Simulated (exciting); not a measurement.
BaTiO3, space group P4mm, O K edge of atom 3, with 2 Ti at 2.00 Å (linear, site symmetry 2mm); the tensor is averaged over the atoms equivalent by symmetry. Method: exciting, all-electron LAPW+lo, PBEsol, exchange and screened direct term (singlet BSE), 4×4×3 shifted k points, 41 conduction bands, |G+q| up to 3 bohr⁻¹, full RPA screening with nempty = 65, Lorentzian half width 0.45 eV.

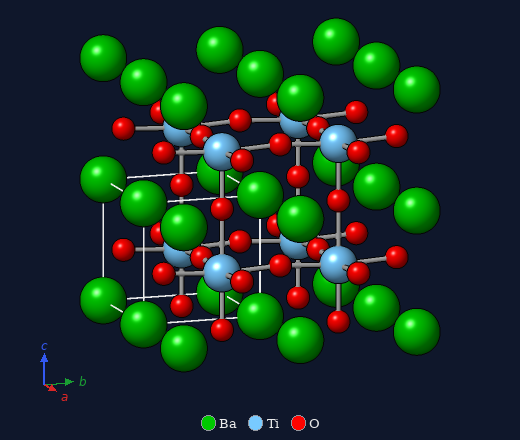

The structure (barium green, titanium blue, oxygen red). 2×2×2 cells are drawn. Some periodic images of atoms are drawn too.

```
Ba Ti O
1.0
     3.99980    0.00000    0.00000
     0.00000    3.99980    0.00000
     0.00000    0.00000    4.01800
Ba Ti O
1 1 3
Direct
  0.00000 0.00000 0.00000
  0.50000 0.50000 0.49000
  0.00000 0.50000 0.51700
  0.50000 0.00000 0.51700
  0.50000 0.50000 0.01900
```

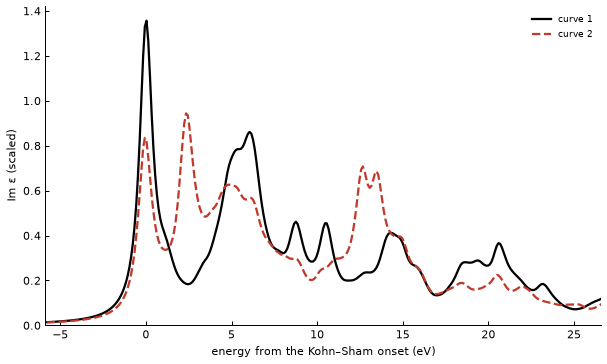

Energy from the Kohn–Sham onset, core level to the lowest empty state found on the meshes used; scaled to the maximum of the polarisation mean.

The database entry behind the starting cell differs from later determinations by our own check (c/a about 0.6 % short), so it need not match the best structure at ambient conditions.

Question: The curves are the diagonal elements of Im ε for ε ∥ c and ⊥ c. Which is which?

Curve 1: ε ∥ c, maxima 0.0 eV (1.36), 6.1 eV (0.86) and 8.8 eV (0.46); 4 lower ones aren't listed. Curve 2: ε ⊥ c, maxima -0.1 eV (0.83), 2.3 eV (0.94) and 12.7 eV (0.71); 5 lower ones aren't listed. A K edge probes the empty p states along ε, which follow the bonds' lengths and directions.

Wall times of the underlying runs (exciting, PBEsol, LAPW, BaTiO3, 5 atoms), all on 4 MPI ranks of Arm Neoverse V2, shared host:

| run | k-mesh | empty bands | wall time |
| --- | --- | --- | --- |
| SCF | 4×4×4 | – | 2.3 min |
| core-level BSE, from stored matrix elements | 4×4×3 | 41 | 14 min |

Each time is that of one step. Some steps read the files of earlier runs, which need not all be listed here.

[Banner, clock and machine lines of the logs are left out without a mark of their own.]

[Logs are printed without paths, hosts, clocks, repeated set-up lines and the standing remarks that a program may print on its own settings, such as how far it seeks lower states.]

[Hosts, paths, dates, database ids (printed as entryN), source tags and the programs' standing remarks are cut or masked in the printed files.]
